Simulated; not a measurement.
# The band structure of HgSe

HgSe, cubic, space group F4̄3m (No. 216); a = 6.078 Å. The bands below were taken from a PBE calculation by the program (a plane-wave cutoff of 420 eV and 8 × 8 × 8 k-points). Zero is the Fermi level.

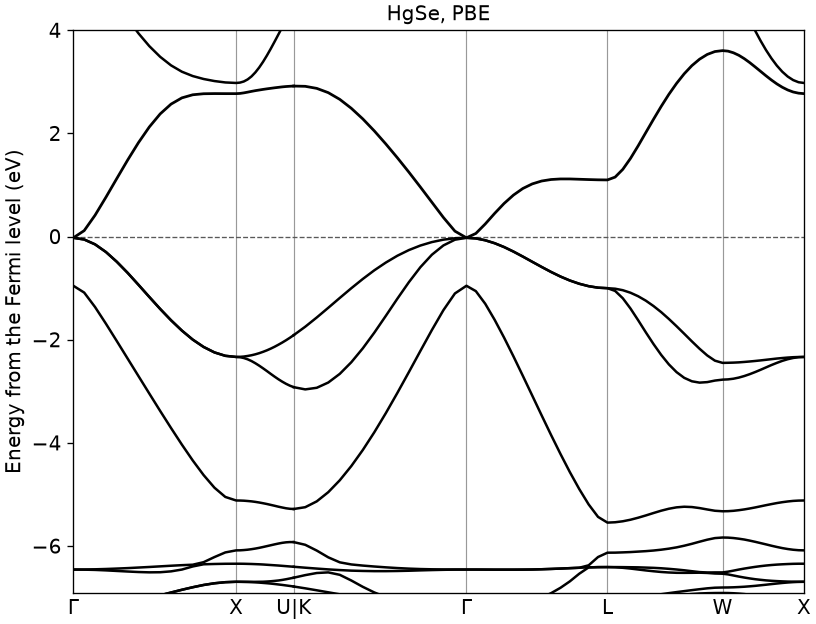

One band crosses the Fermi level on these lines, so there is no gap. It runs from −0.03 eV at Γ to 3.60 eV at W. Spin–orbit coupling is left out; with Hg in the crystal it would split and shift some of these bands, gaps included.

Run time: 8.8 s on 2 threads of Arm Neoverse V2, shared host (SCF, bands and DOS, PBE, HgSe, 2 atoms, k-mesh 8×8×8, cutoff 420 eV, dense mesh 14×14×14).
